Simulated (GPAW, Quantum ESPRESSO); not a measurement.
# Core-hole calculation of the O K edge in TiBrO (Pmmn), part 4 of 4

Do two independent programs agree on the O K edge of TiBrO (Pmmn)? The same cell and functional are run with XSpectra and with GPAW.

Quantum ESPRESSO 7.5 and GPAW 26.7.0; core-hole supercells, plane-wave PAW LDA.

So far. Step 8 (Spectrum with XCH, O atom 5 (Quantum ESPRESSO)): The total-energy difference is 535.00 eV. One term is added: -8.83 eV, since the hole is spin-paired here and a spin-polarised one costs that much less in the free atom (computed apart). The photon energy is then 526.17 eV. The functional leaves an error in such absolute values: in the free atom LDA prices this hole 4.1 eV below PBE (computed apart), and PBE is itself good to a few eV.

### Step 12. Spectrum with XCH, O atom 5 (GPAW)

Level of this step: X-ray absorption from dipole matrix elements to empty bands, plane-wave PAW LDA (GPAW).

The holes are 5.1 Å apart. The excited electron is kept in the cell, where it fills the lowest empty states and screens the hole. After the field has converged, empty bands are computed with the density fixed and the dipole matrix elements are summed.

File xas.py:

```python
import numpy as np
from ase import Atoms
from ase.parallel import parprint, paropen
from gpaw import GPAW, PW, FermiDirac, Mixer, MixerDif, setup_paths
from gpaw.test import gen
setup_paths.insert(0, '.')
gen('O', name='fch1s', xcname='LDA', corehole=(1, 0, 1), write_xml=True)
from gpaw.mpi import world
world.barrier()

atoms = Atoms('Br4Ti4O4',
    cell=[[-3.487, 3.787, 0],
     [-3.487, -3.787, 0],
     [3.487, 0, 8.529]],
    scaled_positions=[[0.336, 0.336, 0.672],
     [0.836, 0.836, 0.672],
     [0.164, 0.664, 0.328],
     [0.664, 0.164, 0.328],
     [0.1946, 0.1946, 0.8892],
     [0.6946, 0.6946, 0.8892],
     [0.3054, 0.8054, 0.1108],
     [0.8054, 0.3054, 0.1108],
     [0.0275, 0.0275, 0.055],
     [0.5275, 0.5275, 0.055],
     [0.4725, 0.9725, 0.945],
     [0.9725, 0.4725, 0.945]],
    pbc=True)
atoms.calc = calc = GPAW(legacy_gpaw=True, mode=PW(500), xc='LDA', setups={8: 'fch1s'},
    kpts={'size': (4, 4, 4), 'gamma': True}, occupations=FermiDirac(0.1),
    charge=-1, mixer=Mixer(0.1, 5, 50), maxiter=150,
    convergence={'density': 0.0001}, txt='scf.txt')
energy = atoms.get_potential_energy() + calc.get_reference_energy()
ef = calc.get_fermi_level()
out = dict(energy=energy, fermi=ef, forces=atoms.get_forces().tolist())
parprint(f'all-electron energy {energy:.4f} eV, Fermi level {ef:.4f} eV')
ev = np.array([[calc.get_eigenvalues(k, s) for k in range(len(calc.get_ibz_k_points()))] for s in range(calc.get_number_of_spins())])
out['homo'], out['lumo'], out['counts'] = ev[ev < ef].max(), ev[ev > ef].min(), sorted(set((ev < ef).sum((0, 2)).tolist()))
out['filled'] = (ev[:, 0] < ef).sum(1).tolist()

from ase.units import Ha
from gpaw.xas import dipole_matrix_elements
nb = int(calc.get_number_of_electrons() / 2) + 157
top, nb = nb, nb + 8 + nb // 12
nscf = calc.fixed_density(kpts={'size': (4, 4, 4), 'gamma': True}, nbands=nb,
    convergence={'bands': top, 'eigenstates': 1e-5}, maxiter=60, txt='nscf.txt')
cell = atoms.cell.array
ops = [cell.T @ U.T @ np.linalg.inv(cell.T) for U in nscf.wfs.kd.symmetry.op_scc]
E = np.arange(-6, 34, 0.1)
fwhm = np.interp(E, [4, 25], [0.9, 3.5])
Y, X, zero, highest = 0, 0, 1e9, 1e9
for spin in range(nscf.get_number_of_spins()):
    wfs = nscf.wfs
    A = dipole_matrix_elements(wfs.setups[8])
    eps = np.zeros((wfs.kd.nibzkpts, nb))
    d = np.zeros((3, A.shape[1], wfs.kd.nibzkpts, nb), complex)
    for kpt in wfs.kpt_u:
        if kpt.s == spin and 8 in kpt.P_ani:
            eps[kpt.k] = kpt.eps_n * Ha
            d[:, :, kpt.k] = (kpt.weight * wfs.nspins / 2) ** 0.5 * np.inner(A, kpt.P_ani[8])
    world.sum(eps)
    world.sum(d)
    T = np.einsum('amkn,bmkn->abkn', d, d.conj()).real
    T = sum(np.einsum('ai,ijkn,bj->abkn', R, T, R) for R in ops) / len(ops)
    empty = eps > ef
    zero, highest = min(zero, eps[empty].min()), min(highest, eps[:, top - 1].min())
    lines = [(eps, T, empty)] if spin == 0 else lines + [(eps, T, empty)]
for eps, T, empty in lines:
    f = np.einsum('aakn->akn', T).reshape(3, -1)
    x = eps.ravel() - zero
    w = np.interp(x, E, fwhm) / 2.35482
    g = np.exp(-0.5 * ((E[:, None] - x) / w) ** 2) / (w * (2 * np.pi) ** 0.5)
    Y = Y + (f * empty.ravel()) @ g.T
    X = X + (f * ~empty.ravel()) @ g.T
out.update(E=E.round(2).tolist(), xas=Y.tolist(), xes=X.tolist(), zero=zero, valid=highest - zero, nk=len(eps), nb=nb)
for i in range(0, len(E), 10):
    parprint(f'{E[i]:7.2f}', *(f'{v:10.3e}' for v in Y[:, i]))
import json
with paropen('out.json', 'w') as f:
    json.dump(out, f)
```

Launch:

```console
OMP_NUM_THREADS=1 mpirun -n 4 gpaw python xas.py
```

Numbers of over 12 decimals in the logs are rounded to 6 here.

What it wrote:

```text
Input parameters:
  charge: -1
  convergence: {density: 0.0001}
  kpts: {gamma: True,
         size: (4, 4, 4)}
  maxiter: 150
  mixer: {backend: pulay,
          beta: 0.1,
          method: separate,
          nmaxold: 5,
          weight: 50}
  mode: {ecut: 500.0,
         name: pw}
  occupations: {fixmagmom: False,
                name: fermi-dirac,
                width: 0.1}
  setups: {8: fch1s}

Initialize ...

[... PAW data sets ...]

Reference energy: -383506.939339  # eV

Spin-paired calculation

[... convergence settings ...]
Symmetries present (total): 4
  [... symmetry matrices ...]

64 k-points: 4 x 4 x 4 Monkhorst-Pack grid + [1/8,1/8,1/8]
18 k-points in the irreducible part of the Brillouin zone
       k-points in crystal coordinates                weights
   0:     0.00000000    0.00000000    0.00000000          1/64
   1:     0.00000000    0.00000000    0.25000000          2/64
   2:     0.00000000    0.00000000    0.50000000          1/64
   3:     0.25000000   -0.25000000    0.00000000          2/64
   4:     0.25000000   -0.25000000    0.25000000          4/64
   5:     0.25000000   -0.25000000    0.50000000          2/64
   6:     0.25000000    0.00000000    0.00000000          8/64
   7:     0.25000000    0.00000000    0.50000000          8/64
   8:     0.25000000    0.25000000   -0.25000000          2/64
   9:     0.25000000    0.25000000    0.25000000          2/64
          ...
  17:     0.50000000    0.50000000    0.50000000          1/64

Wave functions: Plane wave expansion
  Cutoff energy: 500.000 eV
  Number of coefficients (min, max): 5701, 5740
  Pulay-stress correction: 0.000000 eV/Ang^3 (de/decut=0.000000)
  Using FFTW library
  Wavefunction extrapolation:
    Improved wavefunction reuse through dual PAW basis

Occupation numbers: Fermi-Dirac:
  width: 0.1000  # eV

Eigensolver
   Davidson(niter=2)

Densities:
  Coarse grid: 48*48*48 grid
  Fine grid: 96*96*96 grid
  Total Charge: 0.000000

Density mixing:
  Method: separate
  Backend: pulay
  Linear mixing parameter: 0.1
  old densities: 5
  Width of damping distribution: 1.1
  Damping of long wavelength oscillations: 50

[... Hamiltonian set-up ...]
Number of atoms: 12
Number of atomic orbitals: 84
Number of bands in calculation: 65
Number of valence electrons: 101
Bands to converge: occupied

... initialized

Initializing position-dependent things.

Density initialized from atomic densities
Creating initial wave functions:
  65 bands from LCAO basis set

              O
             Ti       Ti
            O

        Br       Br

              Br

          TiBr

        O        O
       Ti

Atomic positions and initial magnetic moments

Positions:
   0 Br     0.000000   -0.000000    5.731488    ( 0.0000,  0.0000,  0.0000)
   1 Br    -3.487000   -0.000000    5.731488    ( 0.0000,  0.0000,  0.0000)
   2 Br    -1.743500   -1.893500    2.797512    ( 0.0000,  0.0000,  0.0000)
   3 Br    -1.743500    1.893500    2.797512    ( 0.0000,  0.0000,  0.0000)
   4 Ti     1.743500    0.000000    7.583987    ( 0.0000,  0.0000,  0.0000)
   5 Ti    -1.743500   -0.000000    7.583987    ( 0.0000,  0.0000,  0.0000)
   6 Ti    -3.487000   -1.893500    0.945013    ( 0.0000,  0.0000,  0.0000)
   7 Ti    -3.487000    1.893500    0.945013    ( 0.0000,  0.0000,  0.0000)
   8 O     -0.000000    0.000000    0.469095    ( 0.0000,  0.0000,  0.0000)
   9 O     -3.487000   -0.000000    0.469095    ( 0.0000,  0.0000,  0.0000)
  10 O     -1.743500   -1.893500    8.059905    ( 0.0000,  0.0000,  0.0000)
  11 O     -1.743500    1.893500    8.059905    ( 0.0000,  0.0000,  0.0000)

Unit cell:
           periodic     x           y           z      points  spacing
  1. axis:    yes   -3.487000    3.787000    0.000000    48     0.1024
  2. axis:    yes   -3.487000   -3.787000    0.000000    48     0.1024
[...]
iter:  10  -101.162130   -3.12  -2.42
iter:  11  -101.160372c  -3.66  -2.65
iter:  12  -101.159391c  -3.60  -2.78
iter:  13  -101.159178c  -4.27  -3.00
iter:  14  -101.159283c  -4.45  -3.10
iter:  15  -101.159004c  -4.83  -3.31
iter:  16  -101.158878c  -4.84  -3.35
iter:  17  -101.158846c  -5.42  -3.67
iter:  18  -101.158904c  -5.45  -3.73
iter:  19  -101.158876c  -5.82  -4.14c
iter:  20  -101.158881c  -6.08  -4.44c
iter:  21  -101.158872c  -6.32  -4.55c
iter:  22  -101.158882c  -6.59  -4.60c
iter:  23  -101.158879c  -6.88  -4.80c
iter:  24  -101.158881c  -7.11  -4.98c
iter:  25  -101.158883c  -7.27  -5.14c
iter:  26  -101.158882c  -7.47c -5.44c

Converged after 26 iterations.

Dipole moment: (0.459838, -0.000000, -0.026551) |e|*Ang

Energy contributions relative to reference atoms: (reference = -383506.939339)

Kinetic:        +93.326214
Potential:     -103.031013
External:        +0.000000
XC:             -90.943380
Entropy (-ST):   -0.418652
Local:           -0.301377
SIC:             +0.000000
--------------------------
Free energy:   -101.368208
Extrapolated:  -101.158882

Showing only first 2 kpts
 Kpt  Band  Eigenvalues  Occupancy
  0    48      4.94473    1.99643
  0    49      5.10435    1.98252
  0    50      5.51969    1.28102
  0    51      5.65546    0.62859

  1    48      4.94628    1.99638
  1    49      5.10439    1.98251
  1    50      5.51535    1.30086
[...]
Fermi level: 5.57744

No gap
No difference between direct/indirect transitions

Forces in eV/Ang:
  0 Br    0.00000    0.00000    0.41424
  1 Br    0.00000    0.00000    0.36080
  2 Br   -0.00000    0.00000   -0.32523
  3 Br   -0.00000    0.00000   -0.32523
  4 Ti   -1.12252    0.00000    0.03204
  5 Ti    1.12252    0.00000    0.03204
  6 Ti    0.00000    2.78348   -0.63283
  7 Ti    0.00000   -2.78348   -0.63283
  8 O     0.00000    0.00000    0.21320
  9 O     0.00000    0.00000    0.17744
 10 O     0.00000    0.00000    0.34414
 11 O     0.00000    0.00000    0.34414
Scalar-relativistic atomic LDA calculation for O (Oxygen, Z=8)
Core hole in 1s state (1s occupation: 1.0)
300 radial gridpoints.
|------------------------------------------------|
|------------------------------------------------|
[... the atom generator's iteration count ...]

Energy contributions:
-------------------------
Kinetic:      +54.046737
XC:            -5.876031
Potential:   -102.458324
-------------------------
Total:        -54.287618

state      eigenvalue         ekin         rmax
-----------------------------------------------
1s^1.0 :   -21.731873    30.611423        0.127
2s^2.0 :    -1.594915     4.066245        0.801
2p^4.0 :    -1.067100     3.825706        0.682
-----------------------------------------------
(units: Bohr and Hartree)

Generating PAW setup
Kinetic energy of the core from tauc = 30.636371
Cutoffs:
rc(s)=1.300
rc(p)=1.130
rc(d)=1.170
rc(vbar)=1.300
rc(comp)=1.260
rc(nct)=1.300

Kinetic energy of the core states: 30.611423
Charge: 1.0
Core electrons: 1.0
Valence electrons: 6.0
Pseudo-core charge: 0.000198
Shape function alpha=6.299
Pseudo-electron charge 5.280306
state    eigenvalue         norm
--------------------------------
2s(2) :    -1.594915     1.065643
*s    :    -0.594915
2p(4) :    -1.067100     0.787205
*p    :    -0.067100
*d    :     0.000000
--------------------------------

Diagonalizing with gridspacing h=0.050

state   all-electron     PAW
-------------------------------
2s:      -1.594915    -1.596334
2p:      -1.067100    -1.073375
*d:                   -0.060686
*f:                   -0.013559
-------------------------------
<dir> UserWarning: Initial realspace grid (27,27,48) inconsistent with symmetries.
  warnings.warn(
<dir> UserWarning: Using symmetrized grid: (48,48,48).

  warnings.warn('Using symmetrized grid: ({},{},{}).\n'.format(*N_c))
<dir> UserWarning: Initial realspace grid (27,27,48) inconsistent with symmetries.
  warnings.warn(
<dir> UserWarning: Initial realspace grid (27,27,48) inconsistent with symmetries.
  warnings.warn(
<dir> UserWarning: Initial realspace grid (27,27,48) inconsistent with symmetries.
  warnings.warn(
<dir> UserWarning: Using symmetrized grid: (48,48,48).

  warnings.warn('Using symmetrized grid: ({},{},{}).\n'.format(*N_c))
<dir> UserWarning: Using symmetrized grid: (48,48,48).

  warnings.warn('Using symmetrized grid: ({},{},{}).\n'.format(*N_c))
<dir> UserWarning: Using symmetrized grid: (48,48,48).

  warnings.warn('Using symmetrized grid: ({},{},{}).\n'.format(*N_c))
all-electron energy -383608.0982 eV, Fermi level 5.5774 eV
[...]
31.00  4.200e-05  6.532e-05  5.929e-05
  32.00  4.277e-05  7.036e-05  5.591e-05
  33.00  4.913e-05  7.622e-05  5.404e-05
```

The O K spectrum, O atom 5, excited-electron core hole (neutral cell) (energy from the lowest empty level; intensity scaled to a mean of 1 over the first 20 eV; polarised curves are means over the symmetry-equivalent atoms):

| E (eV) | isotropic | ε ∥ x | ε ∥ y | ε ∥ z |
| --- | --- | --- | --- | --- |
| -2.0 | 0.00 | 0.00 | 0.00 | 0.00 |
| -0.5 | 0.26 | 0.39 | 0.14 | 0.26 |
| 1.0 | 1.41 | 1.96 | 0.94 | 1.33 |
| 2.5 | 1.90 | 1.43 | 2.36 | 1.92 |
| 4.0 | 0.24 | 0.17 | 0.21 | 0.35 |
| 5.5 | 1.02 | 0.71 | 1.33 | 1.02 |
| 7.0 | 1.07 | 1.01 | 1.25 | 0.95 |
| 8.5 | 1.36 | 0.89 | 1.82 | 1.38 |
| 10.0 | 1.22 | 1.09 | 1.72 | 0.84 |
| 11.5 | 1.11 | 1.53 | 1.30 | 0.51 |
| 13.0 | 0.67 | 0.70 | 0.78 | 0.53 |
| 14.5 | 0.65 | 0.55 | 0.76 | 0.65 |
| 16.0 | 0.76 | 0.71 | 0.78 | 0.80 |
| 17.5 | 0.93 | 0.93 | 0.73 | 1.13 |
| 19.0 | 0.83 | 0.92 | 0.52 | 1.04 |
| 20.5 | 0.66 | 0.76 | 0.44 | 0.78 |
| 22.0 | 0.65 | 0.73 | 0.42 | 0.79 |
| 23.5 | 0.68 | 0.75 | 0.43 | 0.86 |
| 25.0 | 0.70 | 0.78 | 0.46 | 0.84 |
| 26.5 | 0.74 | 0.87 | 0.53 | 0.82 |
| 28.0 | 0.81 | 0.92 | 0.68 | 0.84 |
| 29.5 | 0.87 | 0.80 | 0.88 | 0.93 |
| 31.0 | 0.88 | 0.66 | 1.03 | 0.94 |

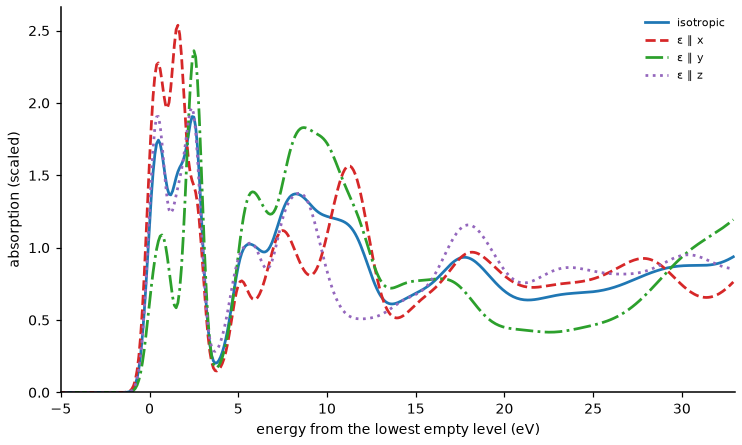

The O K edge, O atom 5, excited-electron core hole (neutral cell): main maxima at 0.5, 2.4 and 8.3 eV.

Main maxima below 24 eV (height): 0.5 eV (1.74), 2.4 eV (1.91), 5.6 eV (1.02), 8.3 eV (1.37) and 17.7 eV (0.93). 

The total-energy difference is 535.21 eV. With the free-atom term of -8.83 eV for this edge, the photon energy is 526.38 eV.

### Step 13. The two programs side by side

The line shapes differ (Lorentzian half width 0.4 eV up to 4 eV, rising linearly to 1.75 eV at 25 eV (not a setting of the program: the run's 0.4 eV curve was folded afterwards with a further Lorentzian above 4 eV), against Gaussian full width 0.9 eV up to 4 eV, rising linearly to 3.5 eV at 25 eV), so both get a further Gaussian of 1.5 eV full width before they are compared; the Lorentzian tails remain.

```csv
E (eV),XSpectra,GPAW
-2.00,0.13,0.01
-1.25,0.25,0.11
-0.50,0.60,0.54
0.25,1.11,1.18
1.00,1.40,1.49
1.75,1.49,1.56
2.50,1.37,1.41
3.25,0.96,0.83
4.00,0.73,0.49
4.75,0.84,0.67
5.50,0.99,0.92
6.25,1.07,1.01
7.00,1.15,1.11
7.75,1.24,1.26
8.50,1.27,1.32
9.25,1.23,1.28
10.00,1.17,1.22
10.75,1.11,1.17
11.50,1.03,1.07
12.25,0.91,0.90
13.00,0.79,0.72
13.75,0.73,0.65
14.50,0.72,0.66
15.25,0.73,0.71
16.00,0.76,0.77
16.75,0.79,0.85
17.50,0.81,0.90
18.25,0.80,0.89
19.00,0.75,0.82
19.75,0.70,0.74
20.50,0.66,0.68
21.25,0.64,0.65
22.00,0.63,0.65
22.75,0.63,0.67
23.50,0.63,0.68
24.25,0.63,0.69
25.00,0.63,0.70
25.75,0.64,0.72
26.50,0.65,0.74
27.25,0.67,0.78
28.00,0.68,0.81
28.75,0.70,0.84
29.50,0.71,0.86
30.25,0.72,0.87
31.00,0.72,0.88
31.75,0.72,0.89
```

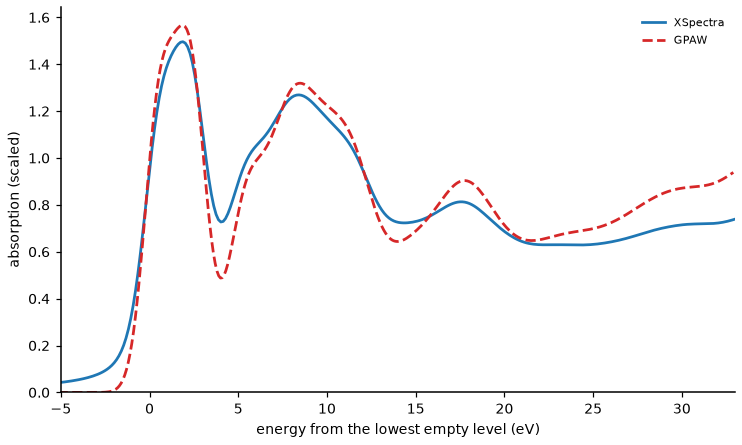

XSpectra and GPAW after a common extra broadening.

```csv
,XSpectra,GPAW
k mesh of the spectrum,6×6×6,4×4×4
cutoff (eV),707,500
"highest intensity below 16 eV after the common broadening, eV (height)",1.9 (1.50),1.9 (1.57)
"zero, corrected photon energy (eV)",526.2,526.4
"core time, hole field and spectrum",53 min,-
```

### Step 14. With and without the hole

XSpectra's curves. Both curves are counted from their own zero, so only the shift of weight within the empty states shows.

```csv
E (eV),no hole,XCH
-2.0,0.09,0.09
-1.0,0.20,0.20
0.0,0.96,0.99
1.0,1.53,1.30
2.0,1.76,1.47
3.0,1.87,0.99
4.0,0.52,0.49
5.0,0.68,0.90
6.0,0.85,1.03
7.0,0.87,1.06
8.0,1.07,1.30
9.0,1.26,1.32
10.0,1.16,1.20
11.0,1.10,1.14
12.0,1.29,1.06
13.0,0.85,0.61
14.0,0.69,0.70
15.0,0.67,0.70
16.0,0.66,0.75
17.0,0.71,0.87
18.0,0.87,1.00
19.0,0.81,0.76
20.0,0.70,0.69
21.0,0.57,0.58
22.0,0.54,0.62
23.0,0.57,0.68
24.0,0.60,0.64
25.0,0.54,0.66
26.0,0.58,0.69
27.0,0.53,0.64
28.0,0.58,0.76
29.0,0.64,0.76
30.0,0.61,0.78
31.0,0.69,0.79
32.0,0.58,0.69
```

With each curve scaled to its own mean, the area from −2 to 6 eV with the hole is 7.1 against 7.8, and the centre of weight from −1 to 20 eV moves by +0.3 eV (first and strongest maxima below 20 eV: 0.8 eV (1.60), 2.7 eV (2.23) and 12.0 eV (1.29) without the hole, 0.5 eV (1.51), 1.6 eV (1.54) and 2.4 eV (1.70) with it): the near-edge weight falls against the higher-lying part.

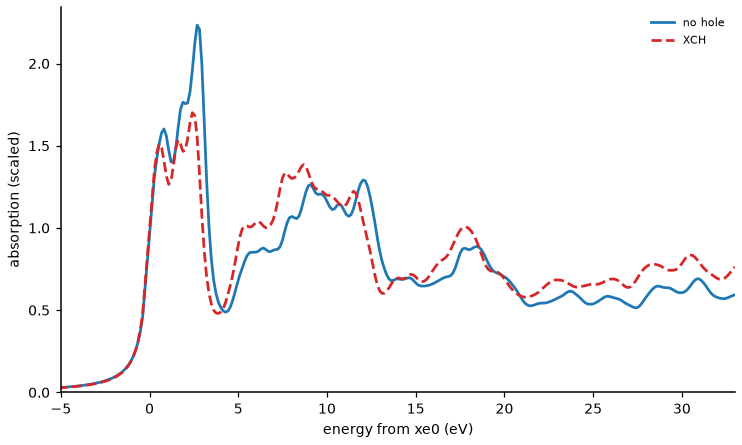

The O K edge with and without the core hole, each from its own zero; the highest intensity below 16 eV lies at 2.4 eV with the hole.

### Step 15. Summary of results

```json
{"absorber and edge": "O K, atom 5 of the ground-state input (counted from 1)", "surroundings": "2 Ti at 1.95 Å and 2 Ti at 2.24 Å (4-fold, site symmetry mm2)", "highest intensity below 16 eV (XSpectra, narrow line)": "2.4 eV above the zero, height 1.70", "photon energy of the zero, with the added terms": "526.2 eV (raw 535.0 eV; LDA puts this hole about 4 eV below PBE, itself good to a few eV)"}
```

What this shows: The two programs agree closely: 9 % r.m.s. remains over the first 14 eV after a relative shift of 0.0 eV, and their photon-energy zeros differ by 0.2 eV. In XSpectra the O K edge of atom 5, with 2 Ti at 1.95 Å and 2 Ti at 2.24 Å (4-fold, site symmetry mm2), has its highest intensity of the first 16 eV at 2.4 eV above the zero, near 529 eV in photon energy (LDA puts this hole about 4 eV below PBE, itself good to a few eV), 1.7 times the mean level of the first 20 eV (Lorentzian half width 0.4 eV). In XSpectra: With each curve scaled to its own mean, the area from −2 to 6 eV with the hole is 7.1 against 7.8, and the centre of weight from −1 to 20 eV moves by +0.3 eV (first and strongest maxima below 20 eV: 0.8 eV (1.60), 2.7 eV (2.23) and 12.0 eV (1.29) without the hole, 0.5 eV (1.51), 1.6 eV (1.54) and 2.4 eV (1.70) with it): the near-edge weight falls against the higher-lying part. In XSpectra, at the O K edge of atom 5 polarisation matters most near 1.6 eV, where the curves differ by 1.5 on this scale. 3 further runs of this session are left out of this account as redundant. The unit cell's mesh shows no gap over 0.35 eV. That is right for a metallic compound; for a small-gap or correlated insulator it would be the fault of the functional or of the assumed magnetic order, and the hole would be screened too well. The holes are only 5.1 Å apart, so the shape is probably not converged with cell size; no larger cell was run here. The structure is a published determination, not relaxed.

[Banner, clock and machine lines of the logs are left out without a mark of their own.]

[Logs are printed without paths, hosts, clocks, repeated set-up lines and the standing remarks that a program may print on its own settings, such as how far it seeks lower states.]

[Hosts, paths, dates, database ids (printed as entryN), source tags and the programs' standing remarks are cut or masked in the printed files.]

[Lists of maxima count a maximum above −3 eV only where it reaches 4 % of the highest in the window and stands out from its surroundings by 2 % of it (1.5 % where it reaches 55 %); shoulders and weaker maxima are passed over, and of the rest the first, up to two pre-edge ones and the few strongest are named.]
